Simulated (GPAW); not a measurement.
## BeSe (F-43m): refractive index against wavelength

The refractive index of BeSe (F-43m) below the direct gap (4.70 eV on the mesh) is read from one computed spectrum, n = √(Re ε).

It takes space group F-43m (No. 216, cubic). The conventional cell has a = 5.070 Å, b = 5.070 Å, c = 5.070 Å, α = 90.00°, β = 90.00°, γ = 90.00°. Se on site c has 4 Be at 2.20 Å as nearest neighbours. Be on site a is surrounded by 4 Se at 2.20 Å.

Method: GPAW 26.7.0, PBE, RPA, k-mesh 16×16×16, local fields up to 50 eV, Lorentzian half width 0.05 eV.

Launch of the response step: `OMP_NUM_THREADS=1 python df.py`. The run took 77 s, its band step included, on 1 thread of Intel(R) Xeon(R) Platinum 8488C (Sapphire Rapids) (shared host).

```tsv
wavelength (nm)	photon energy E (eV)	n
1064	1.165	2.4085
850	1.459	2.4256
700	1.771	2.4489
633	1.959	2.4657
532	2.331	2.5062
450	2.755	?
405	3.061	2.6218
```

In the single-oscillator model n² − 1 = E₀E_d/(E₀² − E²), so 1/(n² − 1) = E₀/E_d − E²/(E₀E_d) is linear in E².

Working, on the rows shown:

| x = E² (eV²) | y = 1/(n² − 1) |
| --- | --- |
| 1.35784 | 0.208295 |
| 2.12762 | 0.20477 |
| 3.13716 | 0.200116 |
| 3.83641 | 0.196863 |
| 5.43137 | 0.189357 |
| 9.37179 | 0.170247 |

Means: x̄ = 4.2104, ȳ = 0.19494. Σ(x − x̄)(y − ȳ) = -0.1991, Σ(x − x̄)² = 41.9. Slope = -0.1991 / 41.9 = -0.004752; intercept = ȳ − slope · x̄ = 0.21495. Turned back into n, the line misses the rows shown by at most 0.0012.

**Question.** What does the fit predict for the withheld row, and how well does it do?

**Answer.** At x = 7.5912 the line gives y = 0.17887, that is 2.5672. The run gave 2.5665, so the interpolation is off by 0.0007, 0.3 % of the range in the table.

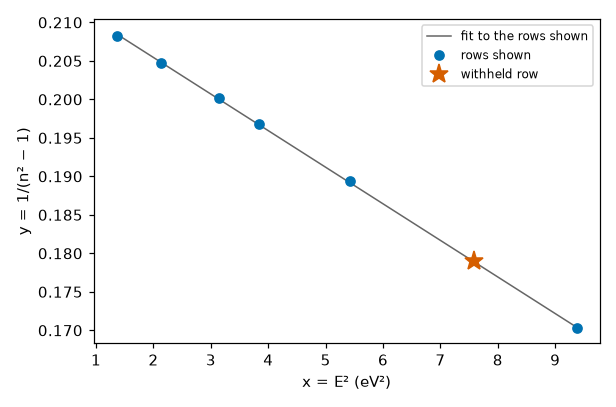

Refitted with all rows, the slope is -0.004746 and the intercept 0.21494. These give E₀ = √(intercept/−slope) = 6.73 eV and E_d = E₀/intercept = 31.3 eV; E₀ is 1.4 times the direct gap. The electronic limit at long wavelengths, without lattice vibrations, is n = √(1 + 1/intercept) = 2.378. The cell comes from an older database entry, whose edges can be off by a per cent or so. Excitons are left out; PBE gaps are as a rule too small. The values come from a sum over the points of one k-mesh and carry its error, which grows as the direct gap shrinks. The local-field cutoff holds few shells of reciprocal vectors for this small cell, so ε∞ can read a few per cent high. Spin-orbit coupling is left out.

[Logs are printed without paths, hosts, clocks, repeated set-up lines and the standing remarks that a program may print on its own settings, such as how far it seeks lower states.]
